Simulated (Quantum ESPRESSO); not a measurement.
# Angle-resolved view of monolayer P, part 3 of 7

Aim: the bands that angle-resolved photoemission would see on monolayer P, and the vacuum level.

Quantum ESPRESSO 7.5; DFT, PBE, plane waves, ultrasoft GBRV pseudopotentials, scalar-relativistic.

So far, gap on the k-mesh (eV): step 3 (relaxation) 0.720.

## 4. Self-consistent run

The self-consistent run comes first.

Input file scf.in:

```
&control
  calculation = 'scf'
  prefix = 'pes'
  outdir = './tmp'
  pseudo_dir = './pp'
  tprnfor = .true.
/
&system
  ibrav = 0
  nat = 4
  ntyp = 1
  ecutwfc = 40.0
  ecutrho = 200.0
  occupations = 'smearing'
  nbnd = 18
  smearing = 'fd'
  degauss = 0.00147
/
&electrons
  conv_thr = 4e-09
  mixing_beta = 0.3
  electron_maxstep = 120
  mixing_mode = 'local-TF'
/
ATOMIC_SPECIES
P 30.9738 p_pbe_v1.5.uspp.F.UPF
CELL_PARAMETERS angstrom
 4.416893260 0.000000000 0.000000000
 0.000000000 3.302397440 0.000000000
 0.000000000 0.000000000 17.130768160
ATOMIC_POSITIONS crystal
P 0.418177490 0.000000000 0.562019540
P 0.081822510 0.500000000 0.562019540
P 0.918177490 0.500000000 0.437980460
P 0.581822510 0.000000000 0.437980460
K_POINTS automatic
6 8 1 0 0 0
```

Launch:

```sh
$ OMP_NUM_THREADS=1 mpirun -n 8 pw.x -nk 4 -in scf.in > scf.out
```

The program printed:

```text
[banner, memory and clock lines left out]
Program PWSCF v.7.5 starts

          URL

     Message from routine setup:
     using ibrav=0 with symmetry is DISCOURAGED, use correct ibrav instead

     bravais-lattice index     =            0
     lattice parameter (alat)  =       8.3467  a.u.
     unit-cell volume          =    1686.2411 (a.u.)^3
     number of atoms/cell      =            4
     number of atomic types    =            1
     number of electrons       =        20.00
     number of Kohn-Sham states=           18
     kinetic-energy cutoff     =      40.0000  Ry
     charge density cutoff     =     200.0000  Ry
     scf convergence threshold =      4.0E-09
     mixing beta               =       0.3000
     number of iterations used =            8  local-TF  mixing
     Exchange-correlation=  SLA  PW   PBX  PBC
                           (   1   4   3   4   0   0   0)

     celldm(1)=   8.346719  celldm(2)=   0.000000  celldm(3)=   0.000000
     celldm(4)=   0.000000  celldm(5)=   0.000000  celldm(6)=   0.000000

     crystal axes: (cart. coord. in units of alat)
               a(1) = (   1.000000   0.000000   0.000000 )
               a(2) = (   0.000000   0.747674   0.000000 )
               a(3) = (   0.000000   0.000000   3.878466 )

     reciprocal axes: (cart. coord. in units 2 pi/alat)
               b(1) = (  1.000000  0.000000  0.000000 )
               b(2) = (  0.000000  1.337481  0.000000 )
               b(3) = (  0.000000  0.000000  0.257834 )

     PseudoPot. # 1 for P  read from file:
     ./pp/p_pbe_v1.5.uspp.F.UPF
     Pseudo is Ultrasoft + core correction, Zval =  5.0
     Generated by new atomic code, or converted to UPF format
     Using radial grid of  903 points,  6 beta functions with:
                l(1) =   0
                l(2) =   0
                l(3) =   1
                l(4) =   1
                l(5) =   2
                l(6) =   2
     Q(r) pseudized with  8 coefficients,  rinner =    1.300   1.300   1.300
                                                       1.300   1.300

     atomic species   valence    mass     pseudopotential
     P                 5.00    30.97380     P ( 1.00)

      8 Sym. Ops., with inversion, found ( 4 have fractional translation)

   Cartesian axes

     site n.     atom                  positions (alat units)
         1        P      tau(   1) = (   0.4181775   0.0000000   2.1797734  )
         2        P      tau(   2) = (   0.0818225   0.3738371   2.1797734  )
         3        P      tau(   3) = (   0.9181775   0.3738371   1.6986921  )
         4        P      tau(   4) = (   0.5818225   0.0000000   1.6986921  )

     number of k points=    20  Fermi-Dirac smearing, width (Ry)=  0.0015
                       cart. coord. in units 2pi/alat
        k(    1) = (   0.0000000   0.0000000   0.0000000), wk =   0.0416667
        k(    2) = (   0.0000000   0.1671851   0.0000000), wk =   0.0833333
        k(    3) = (   0.0000000   0.3343702   0.0000000), wk =   0.0833333
        k(    4) = (   0.0000000   0.5015553   0.0000000), wk =   0.0833333
        k(    5) = (   0.0000000  -0.6687404   0.0000000), wk =   0.0416667
        k(    6) = (   0.1666667   0.0000000   0.0000000), wk =   0.0833333
        k(    7) = (   0.1666667   0.1671851   0.0000000), wk =   0.1666667
        k(    8) = (   0.1666667   0.3343702   0.0000000), wk =   0.1666667
        k(    9) = (   0.1666667   0.5015553   0.0000000), wk =   0.1666667
        k(   10) = (   0.1666667  -0.6687404   0.0000000), wk =   0.0833333
        k(   11) = (   0.3333333   0.0000000   0.0000000), wk =   0.0833333
        k(   12) = (   0.3333333   0.1671851   0.0000000), wk =   0.1666667
        k(   13) = (   0.3333333   0.3343702   0.0000000), wk =   0.1666667
        k(   14) = (   0.3333333   0.5015553   0.0000000), wk =   0.1666667
        k(   15) = (   0.3333333  -0.6687404   0.0000000), wk =   0.0833333
        k(   16) = (  -0.5000000   0.0000000   0.0000000), wk =   0.0416667
        k(   17) = (  -0.5000000   0.1671851   0.0000000), wk =   0.0833333
        k(   18) = (  -0.5000000   0.3343702   0.0000000), wk =   0.0833333
        k(   19) = (  -0.5000000   0.5015553   0.0000000), wk =   0.0833333
        k(   20) = (  -0.5000000  -0.6687404   0.0000000), wk =   0.0416667

     Dense  grid:    80521 G-vectors     FFT dimensions: (  40,  30, 150)

     Smooth grid:    57611 G-vectors     FFT dimensions: (  36,  30, 135)

     Initial potential from superposition of free atoms

     starting charge      19.9994, renormalised to      20.0000

     negative rho (up, down):  9.638E-05 0.000E+00
     Starting wfcs are   16 randomized atomic wfcs +    2 random wfcs

     per-process dynamical memory:    34.6 Mb

     Self-consistent Calculation

     iteration #  1     ecut=    40.00 Ry     beta= 0.30
     Davidson diagonalization with overlap
     ethr =  1.00E-02,  avg # of iterations =  5.2

     Threshold (ethr) on eigenvalues was too large:
     Diagonalizing with lowered threshold

     Davidson diagonalization with overlap
     ethr =  3.14E-04,  avg # of iterations =  3.2

     negative rho (up, down):  1.963E-06 0.000E+00

     total energy              =     -62.07127128 Ry
     estimated scf accuracy    <       0.06410011 Ry

     iteration #  2     ecut=    40.00 Ry     beta= 0.30
     Davidson diagonalization with overlap
     ethr =  3.21E-04,  avg # of iterations =  1.0

     total energy              =     -62.06163370 Ry
     estimated scf accuracy    <       0.04090268 Ry

     iteration #  3     ecut=    40.00 Ry     beta= 0.30
     Davidson diagonalization with overlap
     ethr =  2.05E-04,  avg # of iterations =  3.4

     total energy              =     -62.06325298 Ry
     estimated scf accuracy    <       0.00205157 Ry

     iteration #  4     ecut=    40.00 Ry     beta= 0.30
     Davidson diagonalization with overlap
     ethr =  1.03E-05,  avg # of iterations =  5.5

     total energy              =     -62.06294284 Ry
     estimated scf accuracy    <       0.00131061 Ry

     iteration #  5     ecut=    40.00 Ry     beta= 0.30
     Davidson diagonalization with overlap
     ethr =  6.55E-06,  avg # of iterations =  4.9

     total energy              =     -62.06300536 Ry
     estimated scf accuracy    <       0.00038890 Ry

     iteration #  6     ecut=    40.00 Ry     beta= 0.30
     Davidson diagonalization with overlap
     ethr =  1.94E-06,  avg # of iterations =  5.0

     negative rho (up, down):  2.023E-04 0.000E+00

     total energy              =     -62.06302858 Ry
     estimated scf accuracy    <       0.00026100 Ry

     iteration #  7     ecut=    40.00 Ry     beta= 0.30
     Davidson diagonalization with overlap
     ethr =  1.30E-06,  avg # of iterations =  5.2

     negative rho (up, down):  3.059E-04 0.000E+00

     total energy              =     -62.06309406 Ry
     estimated scf accuracy    <       0.00006796 Ry

     iteration #  8     ecut=    40.00 Ry     beta= 0.30
     Davidson diagonalization with overlap
     ethr =  3.40E-07,  avg # of iterations =  4.7

     negative rho (up, down):  7.329E-04 0.000E+00

     total energy              =     -62.06320638 Ry
     estimated scf accuracy    <       0.00002805 Ry

     iteration #  9     ecut=    40.00 Ry     beta= 0.30
     Davidson diagonalization with overlap
     ethr =  1.40E-07,  avg # of iterations =  5.6

     negative rho (up, down):  3.084E-04 0.000E+00

     total energy              =     -62.06321347 Ry
     estimated scf accuracy    <       0.00000205 Ry

     iteration # 10     ecut=    40.00 Ry     beta= 0.30
     Davidson diagonalization with overlap
     ethr =  1.03E-08,  avg # of iterations =  6.2

     negative rho (up, down):  2.535E-04 0.000E+00

     total energy              =     -62.06321549 Ry
     estimated scf accuracy    <       0.00000035 Ry

     iteration # 11     ecut=    40.00 Ry     beta= 0.30
     Davidson diagonalization with overlap
     ethr =  1.75E-09,  avg # of iterations =  2.4

     negative rho (up, down):  2.594E-04 0.000E+00

     total energy              =     -62.06321558 Ry
     estimated scf accuracy    <       0.00000003 Ry

     iteration # 12     ecut=    40.00 Ry     beta= 0.30
     Davidson diagonalization with overlap
     ethr =  1.36E-10,  avg # of iterations =  4.9

     negative rho (up, down):  2.625E-04 0.000E+00

     total energy              =     -62.06321560 Ry
     estimated scf accuracy    <          5.0E-09 Ry

     iteration # 13     ecut=    40.00 Ry     beta= 0.30
     Davidson diagonalization with overlap
     ethr =  2.52E-11,  avg # of iterations =  3.0

     negative rho (up, down):  2.646E-04 0.000E+00

     End of self-consistent calculation

          k = 0.0000 0.0000 0.0000 (  7229 PWs)   bands (ev):

   -16.4404 -13.8025 -10.2684  -7.0504  -5.9606  -5.7679  -4.7710  -3.1373
    -3.0601  -1.2475  -0.5274   0.2651   1.4263   2.1964   3.0511   3.1254
     4.1416   4.7863

          k = 0.0000 0.1672 0.0000 (  7223 PWs)   bands (ev):

   -16.2541 -13.6086 -10.3979  -6.9051  -6.0372  -5.7944  -5.6152  -3.8523
    -3.0487  -1.3095  -0.3483   1.2723   1.6638   2.6306   3.2623   3.3082
     3.9953   4.3623

          k = 0.0000 0.3344 0.0000 (  7213 PWs)   bands (ev):

   -15.7009 -13.0297 -11.0163  -7.3600  -6.5151  -6.5061  -5.3159  -4.1990
    -2.9525  -1.7354   0.0027   0.1758   1.9909   2.3696   3.3580   3.8815
     3.9975   4.4027

          k = 0.0000 0.5016 0.0000 (  7208 PWs)   bands (ev):

   -14.8010 -12.2331 -12.0750  -9.1435  -6.4993  -6.0416  -4.6150  -3.9377
    -3.2684  -2.5444  -0.1880   0.5065   0.7023   1.2642   1.9776   3.5262
     4.8594   5.0305

          k = 0.0000-0.6687 0.0000 (  7172 PWs)   bands (ev):

   -13.6032 -13.6032 -10.7641 -10.7641  -6.0517  -6.0517  -3.9889  -3.9889
    -3.2928  -3.2928   0.0507   0.0507   0.6717   0.6717   2.2639   2.2639
     5.4983   5.4983

          k = 0.1667 0.0000 0.0000 (  7235 PWs)   bands (ev):

   -16.2888 -13.9615 -10.4400  -7.6983  -5.6340  -5.2876  -4.6522  -3.1418
    -2.3887  -2.1268   0.2162   0.4040   1.1340   2.0017   3.2633   3.5142
     4.1085   4.1512

          k = 0.1667 0.1672 0.0000 (  7234 PWs)   bands (ev):

   -16.1036 -13.7746 -10.4901  -7.6214  -5.9707  -5.6951  -4.7075  -4.1381
    -2.4324  -2.0846   0.3015   1.1852   1.7688   2.5529   3.1033   3.4687
     3.6268   4.3230

          k = 0.1667 0.3344 0.0000 (  7204 PWs)   bands (ev):

   -15.5546 -13.2299 -10.8919  -7.8557  -6.9526  -6.2791  -4.5962  -4.4232
    -2.8919  -2.1420   0.5491   0.5505   1.4356   2.7632   3.6758   3.9939
     4.1854   4.5451

          k = 0.1667 0.5016 0.0000 (  7196 PWs)   bands (ev):

[...]
4.5367   5.0583

          k = 0.1667-0.6687 0.0000 (  7196 PWs)   bands (ev):

[...]
5.0530   5.0530

          k = 0.3333 0.0000 0.0000 (  7209 PWs)   bands (ev):

[...]
3.8880   4.4023

          k = 0.3333 0.1672 0.0000 (  7192 PWs)   bands (ev):

[...]
4.0971   4.4080

          k = 0.3333 0.3344 0.0000 (  7194 PWs)   bands (ev):

[...]
4.7066   4.9808

          k = 0.3333 0.5016 0.0000 (  7204 PWs)   bands (ev):

[...]
5.4292   5.4493

          k = 0.3333-0.6687 0.0000 (  7202 PWs)   bands (ev):

[...]
4.8519   4.8519

          k =-0.5000 0.0000 0.0000 (  7180 PWs)   bands (ev):

[...]
4.8387   4.8387

          k =-0.5000 0.1672 0.0000 (  7192 PWs)   bands (ev):

   -15.0160 -15.0160  -9.7719  -9.7719  -5.1880  -5.1880  -4.2695  -4.2695
    -2.1364  -2.1364   1.4365   1.4365   2.0856   2.0856   2.8450   2.8450
     5.0584   5.0584

          k =-0.5000 0.3344 0.0000 (  7156 PWs)   bands (ev):

   -14.4978 -14.4978  -9.7365  -9.7365  -6.7799  -6.7799  -4.1860  -4.1860
    -2.7477  -2.7477   1.6243   1.6243   2.3861   2.3861   4.2987   4.2987
     5.0879   5.0879

          k =-0.5000 0.5016 0.0000 (  7196 PWs)   bands (ev):

   -13.7225 -13.7225 -10.4204 -10.4204  -7.0577  -7.0577  -5.0023  -5.0023
    -2.7971  -2.7971   1.5491   1.5491   2.5043   2.5043   4.3994   4.3994
     5.5684   5.5684

          k =-0.5000-0.6687 0.0000 (  7212 PWs)   bands (ev):

   -13.1686 -13.1686 -11.1027 -11.1027  -6.2780  -6.2780  -6.1515  -6.1515
    -2.5825  -2.5825   1.1489   1.1489   3.0647   3.0647   4.4573   4.4573
     4.8501   4.8501

     the Fermi energy is    -0.8869 ev

!    total energy              =     -62.06321563 Ry
     estimated scf accuracy    <          1.9E-10 Ry
     smearing contrib. (-TS)   =      -0.00000000 Ry
     internal energy E=F+TS    =     -62.06321563 Ry

     The total energy is F=E-TS. E is the sum of the following terms:
     one-electron contribution =    -286.90314991 Ry
     hartree contribution      =     147.17612044 Ry
     xc contribution           =     -23.62265132 Ry
     ewald contribution        =     101.28646516 Ry

     convergence has been achieved in  13 iterations

     negative rho (up, down):  2.646E-04 0.000E+00

     Forces acting on atoms (cartesian axes, Ry/au):

     atom    1 type  1   force =    -0.00012978   -0.00000000    0.00246205
     atom    2 type  1   force =     0.00012978    0.00000000    0.00246205
     atom    3 type  1   force =    -0.00012978    0.00000000   -0.00246205
     atom    4 type  1   force =     0.00012978    0.00000000   -0.00246205

     Total force =     0.004931     Total SCF correction =     0.000026

     XML data file, charge density, pseudopotentials, collected wavefunctions

                                        0.00s GPU  (     363 calls)
```

Elapsed: 12 s, on 8 MPI ranks of Arm Neoverse V2, shared host; 96 s of CPU time.

Numbers from this step:

```yaml
free_energy: -844.4131 eV
fermi_energy: -0.8869 eV
gap_on_the_k_mesh: 0.7201 eV
```

## 5. Planar potential and vacuum level

pp.x writes the bare plus Hartree potential and average.x takes its planar mean, whose flat part in the vacuum is the vacuum level.

Input file pp.in:

```
&inputpp
  prefix = 'pes'
  outdir = './tmp'
  filplot = 'v.dat'
  plot_num = 11
/
```

Input file average.in:

```
1
v.dat
1.0
400
3
3.779
```

Launch:

```sh
$ OMP_NUM_THREADS=1 pp.x -in pp.in > pp.out
$ OMP_NUM_THREADS=1 average.x < average.in > average.out
```

The program printed:

```text
[banner, memory and clock lines left out]
Program POST-PROC v.7.5 starts

          URL

     ./tmp/pes.save/

     IMPORTANT: XC functional enforced from input :
     Exchange-correlation= PBE
                           (   1   4   3   4   0   0   0)
     Any further DFT definition will be discarded
     Please, verify this is what you really want

     G-vector sticks info

     negative rho (up, down):  2.646E-04 0.000E+00

     Calling punch_plot, plot_num =  11
     Writing data to file  v.dat
     Message from routine chdens:
     namelist plot not found or invalid, exiting
```

The job ended after 1.5 s (1 MPI rank).

Numbers from this step:

| Item | Value |
| --- | --- |
| ionisation potential, upper face | 4.899 eV |
| upper vacuum level less the lowest empty level (Kohn–Sham affinity) | 4.178 eV |
| ionisation potential, lower face | 4.899 eV |

From the valence-band maximum. Table of planar mean, electrostatic potential by z:

| z (Å) | planar mean, electrostatic potential (eV) |
| --- | --- |
| 0 | 4.90 |
| 1 | 4.90 |
| 2 | 4.90 |
| 3 | 4.90 |
| 4 | 4.90 |
| 5 | 4.87 |
| 6 | 4.23 |
| 7 | -7.29 |
| 8 | -8.34 |
| 9 | -4.97 |
| 10 | -11.1 |
| 11 | 3.91 |
| 12 | 4.85 |
| 13 | 4.90 |
| 14 | 4.90 |
| 15 | 4.90 |
| 16 | 4.90 |
| 17 | 4.90 |

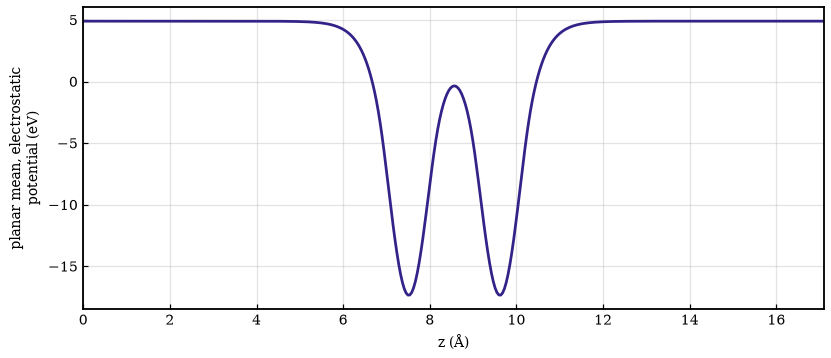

Planar mean, electrostatic potential, plotted against z.

(Continued in part 4 of 7.)

[Logs are printed without paths, hosts, clocks, repeated set-up lines and the standing remarks that a program may print on its own settings, such as how far it seeks lower states.]

[Hosts, paths, dates, database ids (printed as entryN), source tags and the programs' standing remarks are cut or masked in the printed files.]

[Maps of the electrostatic potential energy from the unnamed code leave out the sawtooth potential of an applied field or a dipole correction, so their vacuum need not be flat; work functions include it.]
